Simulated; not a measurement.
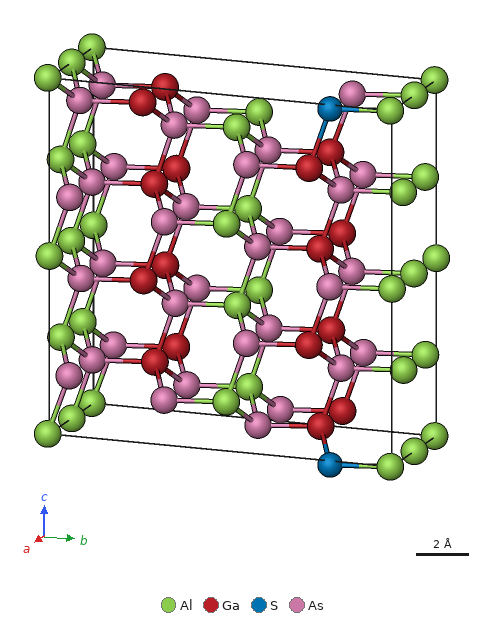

**Figure 1.** The structure (ball-and-stick view of the cell of the calculation, seen slightly off an axis). An atom can appear more than once, as a periodic image.

**Al16Ga16As31S: single-point calculation (part 1 of 2)**

Al16Ga16As31S (defect cell, 64 atoms in the cell), computed with DFT PBE, scalar-relativistic, plane waves, PAW, spin-polarised.

The structure derives from a Materials Project entry.

### Input
```yaml
crystal:
  lattice:
    - [-8.022645, 0.0, 1.0e-06]
    - [2.005661, 1.157969, -13.091757]
    - [1.0e-06, -13.895629, 1.0e-06]
  atoms:
    - { symbol: Al, position: [0.6238712674, 0.4981251849, 0.8750987747] }
    - { symbol: Al, position: [0.125251882, 0.4994796048, 0.874843767] }
    - { symbol: Al, position: [0.3746511565, 0.4997718624, 0.6243383646] }
    - { symbol: Al, position: [0.2499130402, 0.0004675036, 0.7495282935] }
    - { symbol: Al, position: [0.8752829934, 0.5014684056, 0.6256412075] }
    - { symbol: Al, position: [0.7496302972, 0.0005564787, 0.7494530061] }
    - { symbol: Al, position: [0.1251540845, 0.4995742072, 0.3746183622] }
    - { symbol: Al, position: [-0.0003878386, 0.0004328149, 0.4997086289] }
    - { symbol: Al, position: [0.6245051553, 0.5005258808, 0.3751275121] }
    - { symbol: Al, position: [0.4998240617, -0.0001050574, 0.4998078627] }
    - { symbol: Al, position: [0.8749876343, 0.5002510018, 0.1255990271] }
    - { symbol: Al, position: [0.7498003637, 0.0018274247, 0.2504077383] }
    - { symbol: Al, position: [0.3755209706, 0.5029590844, 0.12479174] }
    - { symbol: Al, position: [0.250252699, 0.0011439183, 0.2502087518] }
    - { symbol: Al, position: [0.4998063712, 0.0012736541, 0.0006230404] }
    - { symbol: Al, position: [-0.0012540964, -0.0047747991, -0.0003725372] }
    - { symbol: Ga, position: [0.8140239964, 0.2483024533, 0.9382247582] }
    - { symbol: Ga, position: [0.3112526108, 0.2489169585, 0.9383047513] }
    - { symbol: Ga, position: [0.5630231091, 0.2501648961, 0.6876762207] }
    - { symbol: Ga, position: [0.4372676249, 0.7480374906, 0.8116747883] }
    - { symbol: Ga, position: [0.0627733228, 0.2502620987, 0.6874377629] }
    - { symbol: Ga, position: [0.9378455409, 0.7506095877, 0.810806958] }
    - { symbol: Ga, position: [0.3127431455, 0.2500728226, 0.4375812719] }
    - { symbol: Ga, position: [0.1873123996, 0.749847178, 0.5624093116] }
    - { symbol: Ga, position: [0.8131919384, 0.2511040919, 0.4382130037] }
    - { symbol: Ga, position: [0.6884378472, 0.7502465188, 0.56254865] }
    - { symbol: Ga, position: [0.0634097051, 0.2496560694, 0.1865572785] }
    - { symbol: Ga, position: [0.9374521866, 0.7495479919, 0.3134448665] }
    - { symbol: Ga, position: [0.5624830569, 0.2517404497, 0.1879109182] }
    - { symbol: Ga, position: [0.4382421319, 0.7509002966, 0.3122673712] }
    - { symbol: Ga, position: [0.6846010377, 0.7514111268, 0.0641073154] }
    - { symbol: Ga, position: [0.1921138455, 0.751540045, 0.064106193] }
    - { symbol: S, position: [0.9540929782, 0.8136132705, 0.9840928143] }
    - { symbol: As, position: [0.4540258695, 0.8142383569, 0.9823052677] }
    - { symbol: As, position: [0.7028495467, 0.8134101972, 0.7350087915] }
    - { symbol: As, position: [0.5786172945, 0.3104767618, 0.8599723606] }
    - { symbol: As, position: [0.204475227, 0.8131388085, 0.7349228031] }
    - { symbol: As, position: [0.0784264775, 0.3123047139, 0.8593207367] }
    - { symbol: As, position: [0.4536850147, 0.8127762506, 0.4846684587] }
    - { symbol: As, position: [0.328729176, 0.3127798639, 0.6092346863] }
    - { symbol: As, position: [0.9537852083, 0.8132600815, 0.484563102] }
    - { symbol: As, position: [0.8290105063, 0.3141962637, 0.6101153958] }
    - { symbol: As, position: [0.2020006295, 0.8140613517, 0.2346847795] }
    - { symbol: As, position: [0.0786454569, 0.3121556345, 0.3585563936] }
    - { symbol: As, position: [0.7059755322, 0.8146419568, 0.234679148] }
    - { symbol: As, position: [0.5786841611, 0.3135234365, 0.3596064951] }
    - { symbol: As, position: [0.8288030181, 0.3130281497, 0.1091401121] }
    - { symbol: As, position: [0.3289894399, 0.315066632, 0.1088614155] }
    - { symbol: As, position: [0.7662455978, 0.0590101172, 0.9218905445] }
    - { symbol: As, position: [0.2627555385, 0.0594239736, 0.9218801347] }
    - { symbol: As, position: [0.5151457644, 0.0619954383, 0.6714231453] }
    - { symbol: As, position: [0.3904236882, 0.5603588033, 0.7964045478] }
    - { symbol: As, position: [0.0151415474, 0.0619042713, 0.6714942773] }
    - { symbol: As, position: [0.8900522927, 0.5625271511, 0.7987582525] }
    - { symbol: As, position: [0.2653762552, 0.0619538004, 0.4217759054] }
    - { symbol: As, position: [0.1402282297, 0.5616660657, 0.5464412992] }
    - { symbol: As, position: [0.7652141358, 0.0627235896, 0.4220544592] }
    - { symbol: As, position: [0.6404332726, 0.5621646678, 0.5469319194] }
    - { symbol: As, position: [0.014933731, 0.0599412281, 0.1700638256] }
    - { symbol: As, position: [0.8903078777, 0.5616790815, 0.2969204106] }
    - { symbol: As, position: [0.515167964, 0.0630826186, 0.1718128958] }
    - { symbol: As, position: [0.3904733902, 0.5626708456, 0.2965502443] }
    - { symbol: As, position: [0.6429528723, 0.5632877939, 0.0458700807] }
    - { symbol: As, position: [0.13858613, 0.5636144597, 0.04587109] }
magnetization:
  spin_polarized: true
basis:
  ecutwfc: 420
  fft_grid_basis: typed
kpoints:
  mp_grid: { grid: [2, 1, 1] }
hamiltonian:
  xc: pbe
  pseudopotentials: { kind: paw }
scf:
  occupations: { method: gaussian, width: 0.05 }
  n_extra_bands: 23
output:
  forces: true
  stress: false
  eigenvalues: true
  bader: false
  write_density: false
  volumetric_format: npy
  populations: true
  band_densities:
    - { e_range: [-0.25, 0.25] }
    - { e_range: [-1.2, 0.0] }
    - { e_range: [0.0, 1.2] }
  dos:
    e_range: [-30, 8]
    de: 0.02
    method: { smearing: { sigma: 0.03, scheme: gaussian } }
    projected: { site_lists: { Al: [Al], As: [As], Ga: [Ga], S: [S] } }
checkpoint:
  read: start.run
  write: ck
  compress: false
  write_wavefunctions: false
  write_every: 100000
```

Launched with:
```bash
dft run input.yaml --threads 8 --pin off --max-ram 16384MiB --backend cpu --events-out ev --progress --plain --runs-dir out
```

### What the program printed
```
Warning: checkpoint.read: spin seed differs: saved ba5871ba7bf7…, current ec00cef56297…; the loaded state replaces the seed-built initial guess (but the starting_ns of a DFT+U solve that opens without the state's occupation matrices), so the run may converge into the producing seed's basin, or, where the symmetry group that follows from this deck's starting moments and starting_ns does not hold the saved magnetisation, lose that magnetisation at its first build. Where atoms have moved since the state was saved, this difference can also decide whether moments are moved with them. A self-consistent run of this deck without the state starts from its starting moments and, under a DFT+U term, its starting_ns
scf.n_extra_bands = 23 over 364 filled bands (N_el = 727.0): the run solves 387 bands
Engine: dft, x86_64-unknown-linux-gnu
Pseudopotentials: kind: paw
Pseudopotential: Al, paw, valence charge 3, recommended cutoff 420 eV (normal), Al.paw
Pseudopotential: Ga, paw, valence charge 13, recommended cutoff 420 eV (normal), Ga.paw
Pseudopotential: S, paw, valence charge 6, recommended cutoff 420 eV (normal), S.paw
Pseudopotential: As, paw, valence charge 15, recommended cutoff 420 eV (normal), As.paw
Functional definition: PBE
  parameter kappa = 0.804
  parameter beta = 0.06672455060314922
  exchange = pbe_x(kappa = kappa, mu = beta*pi^2/3)
  correlation = pbe_c(beta = beta)
Crystal: 64 atoms, lattice volume = 1459.465 Å³
Basis set: ecut = 420 eV, 28541 PW (Γ), exchange–correlation on 108×180×192 points (8 copies of the dense FFT grid, shifted against one another)
Bands: 387, of which v1, the nominal top of the filled ones, is band 364 counted from 1 (363 counted from 0)
Symmetry: 1 space group operations
Space group: P1 (ITA 1), of the structure as read, at distance tolerance 1.1e-4 Å
k-points: 2
Non-local potential: Al, projectors of the file, l = 0: 2, l = 1: 2, l = 2: 1
Non-local potential: Ga, projectors of the file, l = 0: 2, l = 1: 2, l = 2: 3, l = 3: 1
Non-local potential: S, projectors of the file, l = 0: 2, l = 1: 2, l = 2: 2
Non-local potential: As, projectors of the file, l = 0: 2, l = 1: 2, l = 2: 3, l = 3: 1
PAW form: soft (Blöchl's): semilocal exchange-correlation on the pseudo side does not see the compensation charge
PAW one-centre angular grid: Al, 110 points (default); XC on 64 Gauss nodes
PAW one-centre angular grid: Ga, 590 points (default); XC on 64 Gauss nodes
PAW one-centre angular grid: S, 110 points (default); XC on 64 Gauss nodes
PAW one-centre angular grid: As, 590 points (default); XC on 64 Gauss nodes
Initial density: read from a saved state, or passed on in memory by an earlier SCF of this step, an earlier step, the calling program or the single point that the run made first
Stability of the state it starts from, as read at its close in the collinear treatment: not read negative (Ritz values of 1 − χ₀K, real part plus size of imaginary part, from 0.90 to 0.94, by its mixing steps under no symmetry); its run was given moments
Initial wavefunctions: pseudopotential atomic-orbital guess
Functional: x = pbe(κ = 0.804, μ = 0.2195149727645171), c = pbe(β = 0.06672455060314922)
iter 1 solved again at ethr=1.01e-7 eV; its pass at ethr=3.10e-3 eV (dr2=7.36e-4 eV) is discarded
SCF iter   1: F=—  HF=-220595.944574 eV  |F-HF|=—  |Δ(HF+E_count)|=         —  Δρ=5.12e-7 (↑5.12e-7 ↓4.92e-7)  dr2=1.56e-8  dr2_m=6.23e-10  M=0.000 μB ∫|m|=0.000 μB  β_m=0.30  ethr=1.01e-7  ⟨swp⟩=3.0  Hψ=10250  notcnv=0
eigensolver tolerance schedule: the retry pair's looser diagonalisation over-reported the residual by 47163.72 of it (diagonalisation noise at an unbounded share of the residual, at the tolerance the schedule requests for it); recorded, not acted on — ethr = c·dr2/N_el stays at c = 1.0e-1
preconditioner: auto → Resta (q_TF=auto, 2.429 Å⁻¹)  ε∞=4.2  [insulator: Δε(μ)=0.545 eV  Ē_g=11.048 eV  σ=0.050 eV  W_gap=1.00  n_scr=358 (ndim 8)  ℏωp=19.8 eV  f_vac=0.032  D(μ)=0.00/eV (n_scr^D=0)  ε∞_Penn≈4.2]
spin=Collinear: Resta preconditioning applied to the charge; magnetization (m = ρ↑ − ρ↓) channel mixes plain (no charge-response kernel on spin).
SCF iter   2: F=—  HF=-220595.944814 eV  |F-HF|=—  |Δ(HF+E_count)|=   2.40e-4  Δρ=3.22e-7 (↑3.22e-7 ↓3.13e-7)  dr2=5.73e-9  dr2_m=3.78e-10  M=0.000 μB ∫|m|=0.000 μB  β_m=0.37  ethr=2.15e-12  ⟨swp⟩=7.5  Hψ=5618  notcnv=0
SCF iter   3: F=-220595.944814 eV  HF=-220595.944814 eV  |F-HF|=3.09e-9  |Δ(HF+E_count)|=   2.33e-9  Δρ=2.10e-7 (↑2.10e-7 ↓2.10e-7)  dr2=2.63e-9  dr2_m=1.62e-10  M=0.000 μB ∫|m|=0.000 μB  ethr=1.00e-12  ⟨swp⟩=1.0  Hψ=4280  notcnv=0
SCF 1 converged in 3 iterations: F = -220595.944814 eV  dr2 = 2.63e-9
  greatest PAW one-centre occupation: 0.999 electrons in one spin orbital (limit 2), on the As atom at site 33 (counted from 0), in its partial waves of l = 2
NSCF: frozen V_eff on 2 k-points
SCF converged after 3 iterations
Magnetization: 0.0000 μB (363.5000 up, 363.5000 down)
Absolute magnetization: 0.0000 μB (∫|ρ↑−ρ↓|, with the PAW one-centre terms)
Spin contamination: 0.0000 ħ² per cell (⟨S²⟩ above its minimum at these occupations)
Per-site moments (μB) at R_I (Å): [(1.6772290274978158e-8, 1.0109919487176617), (-1.8065708759143016e-8, 1.0106696773670445), (7.892303517182311e-9, 1.0098296016440764), (4.873710297098358e-8, 1.010782257608019), (2.7329256450087697e-8, 1.0112359468958774), (4.776560739662889e-8, 1.0103832011524387), (1.2410344688605113e-8, 1.012129662638967), (-7.75121987406697e-9, 1.0108065821061427), (-1.2268448360298446e-9, 1.0098833297774343), (6.565981532911644e-8, 1.0105119306418777), (-2.6650747238835674e-8, 1.0087685650931242), (4.775978513563594e-8, 1.0098309245812291), (2.124697234473961e-8, 1.0089090236070875), (4.860304852646562e-8, 1.0092868200079002), (1.1420949284405671e-7, 1.008563730157088), (-2.7717887002008213e-6, 0.9807737456578823), (4.8020549386951506e-8, 1.0111120550502564), (4.7446586688611033e-8, 1.0112331135103403), (2.5207292110700115e-8, 1.0125970506274207), (-1.1754177422145957e-8, 1.0116961764833776), (5.225439709382532e-8, 1.012625109896034), (-1.9200792366809935e-7, 1.0094808163104638), (4.089562803801075e-8, 1.0122791504235593), (-2.435051797399066e-9, 1.0126306926171185), (3.8241308366888076e-8, 1.0141471320804427), (1.7748394476964588e-8, 1.012766126213319), (6.028645921557122e-8, 1.0138669040116164), (-7.1170447380761546e-9, 1.0107715896111436), (5.08171232876746e-8, 1.0112680608230955), (-1.8483960586203474e-8, 1.015206557452601), (-2.9623821655847947e-7, 1.007326769338096), (-2.625725323664254e-7, 1.0064008939592588), (-2.9125010123234018e-6, 0.9807737456578823), (5.834537628616078e-7, 1.010182524811315), (3.119054219385592e-7, 1.0094808163104638), (1.5732212153008672e-7, 1.0125970506274207), (3.0859980291670953e-7, 1.0099763498610779), (-3.589884277865668e-8, 1.0108099484533493), (1.3973642788218658e-7, 1.0105119306418777), (-5.797873586210561e-9, 1.0098296016440764), (2.5634018428912493e-9, 1.0107715896111436), (2.4320810084302243e-8, 1.0113367574709782), (3.0368561816971727e-7, 1.0064008939592588), (7.067896297456686e-8, 1.012129662638967), (2.9404820421186106e-7, 1.007326769338096), (-5.645571708215255e-9, 1.0098833297774343), (-3.1618793007861694e-8, 1.0110828816441841), (9.592593399738748e-9, 1.0112331135103403), (1.1694930541790553e-6, 1.010584915889027), (1.1706252205508669e-6, 1.0101615184099166), (7.234369972397015e-8, 1.0103832011524387), (-4.056203146832042e-8, 1.0106696773670445), (-6.063633993728042e-8, 1.0109030855628045), (2.907446055160849e-7, 1.0114634235962185), (1.4686228613873541e-8, 1.0092868200079002), (-1.3903487965238845e-8, 1.011078329599337), (2.4259469393059872e-8, 1.0098309245812291), (-3.322148419904014e-8, 1.0112359468958774), (1.1536787763049767e-6, 1.0085118150108339), (-4.3294944476892996e-8, 1.0087685650931242), (-8.397401669859606e-8, 1.008563730157088), (-4.46807266287333e-8, 1.0089090236070875), (2.705005984249427e-7, 1.0109919487176617), (2.671035979498843e-7, 1.0109103061457452)]
Free energy (F): -220595.944814 eV
Harris-Foulkes:  -220595.944814 eV  (|F-HF|=3.09e-9)
Internal energy: -220595.944814 eV  (E = F + TS)
E sigma→0 (E₀):  -220595.944814 eV
Fermi energy:    8.109028 eV
--- Per-component energies (eV) ---
  E_band       = -9178.477101
  E_kinetic    = 5539.703397
  E_local      = -100807.958339  (includes V_loc(G=0)·N_el)
  E_nonlocal   = -13793.128629
  E_hartree    = 51644.566548
  E_xc         = -4297.053435
  E_vxc        = -3940.057678  (∫ρ·V_xc dr)
  E_paw        = -96801.102503  (= ΣΔE_a)
  E_vpaw       = 533.837121  (= ΣTr[D̂ρ^β])
  E_aug_tail   = -0.001933  (compensation charges beyond the density's cutoff)
  E_ewald      = -62080.969920
  E_smearing   = -0.000000  (= −TS)
  E_closure    = -0.000000  (closes the sum)
  Σ components = -220595.944814   (vs F -220595.944814, Δ=0.00e0)
--- Forces (eV/Å), atoms counted from 1 ---
  atom   1  Al    -0.00216626    -0.00286462    -0.00212014
  atom   2  Al     0.00275142    -0.00216264    -0.00184023
  atom   3  Al     0.00046802     0.00146272    -0.00061422
  atom   4  Al    -0.00126479    -0.00095992     0.00071176
  atom   5  Al    -0.00056972    -0.00115109    -0.00037327
  atom   6  Al     0.00175614    -0.00039165    -0.00007875
  atom   7  Al    -0.00028575     0.00003170    -0.00163764
  atom   8  Al     0.00024300     0.00024539    -0.00018313
  atom   9  Al     0.00040939     0.00021462    -0.00194099
  atom  10  Al    -0.00031006    -0.00013292     0.00110950
  atom  11  Al     0.00053945     0.00188311    -0.00245248
  atom  12  Al     0.00055811    -0.00270335     0.00033144
  atom  13  Al     0.00108058     0.00082148    -0.00108510
  atom  14  Al     0.00128640    -0.00270157    -0.00026064
  atom  15  Al     0.00075720     0.00558856    -0.00080093
  atom  16  Al    -0.00103427    -0.00053638    -0.00625513
  atom  17  Ga    -0.00133074    -0.00076106     0.00230294
  atom  18  Ga     0.00156396     0.00005226    -0.00040039
  atom  19  Ga    -0.00000365    -0.00052231    -0.00102214
  atom  20  Ga    -0.00068252    -0.00032880     0.00376100
  atom  21  Ga     0.00006325    -0.00094682     0.00024390
  atom  22  Ga     0.00037331     0.00549922     0.00085879
  atom  23  Ga    -0.00060645    -0.00114163    -0.00056918
  atom  24  Ga     0.00067602    -0.00007992    -0.00110868
  atom  25  Ga     0.00004844    -0.00103586    -0.00114118
  atom  26  Ga    -0.00023030    -0.00099874     0.00013703
  atom  27  Ga     0.00062702     0.00272593    -0.00148821
  atom  28  Ga     0.00032834    -0.00072176     0.00217125
  atom  29  Ga    -0.00011800     0.00034810     0.00066373
  atom  30  Ga     0.00099503     0.00156300     0.00186348
  atom  31  Ga     0.00441618    -0.00144325     0.00102686
  atom  32  Ga    -0.00551983    -0.00231023     0.00106902
  atom  33  S      0.00038477    -0.00000807     0.00253609
  atom  34  As     0.00031802    -0.00112785     0.00073226
  atom  35  As     0.00011009     0.00260782    -0.00017363
  atom  36  As    -0.00038201     0.00111958     0.00366186
  atom  37  As    -0.00006799     0.00221635    -0.00014962
  atom  38  As     0.00003532     0.00032908     0.00140309
  atom  39  As    -0.00020249    -0.00110909    -0.00131366
  atom  40  As     0.00024360     0.00134538    -0.00006219
  atom  41  As    -0.00014509    -0.00013418    -0.00078575
  atom  42  As     0.00001308     0.00085427     0.00138207
  atom  43  As    -0.00148824    -0.00099852    -0.00084384
  atom  44  As    -0.00038204    -0.00119418     0.00137136
  atom  45  As    -0.00014777    -0.00186307    -0.00097128
  atom  46  As     0.00055625    -0.00066080     0.00060532
  atom  47  As    -0.00054154     0.00007778     0.00120585
  atom  48  As     0.00014692    -0.00000574     0.00138260
  atom  49  As     0.00148630     0.00043971    -0.00262669
  atom  50  As    -0.00179352     0.00047428    -0.00184174
  atom  51  As     0.00001732    -0.00093934    -0.00095363
  atom  52  As    -0.00054835     0.00033435    -0.00143987
  atom  53  As     0.00042470     0.00054412     0.00127580
  atom  54  As     0.00005004     0.00155512     0.00070040
  atom  55  As    -0.00055848     0.00056516     0.00030818
  atom  56  As    -0.00013773    -0.00076141     0.00082905
  atom  57  As     0.00023523     0.00020287    -0.00010734
```

Time and hardware: the run behind this (64 atoms in its input, 3 SCF iterations) took 3.4 min (wall time) on 8 threads of Intel Xeon at 2.5 GHz (Skylake/Cascade Lake), with a peak memory of 12 GiB. The host was shared with other jobs. The program was a development build.
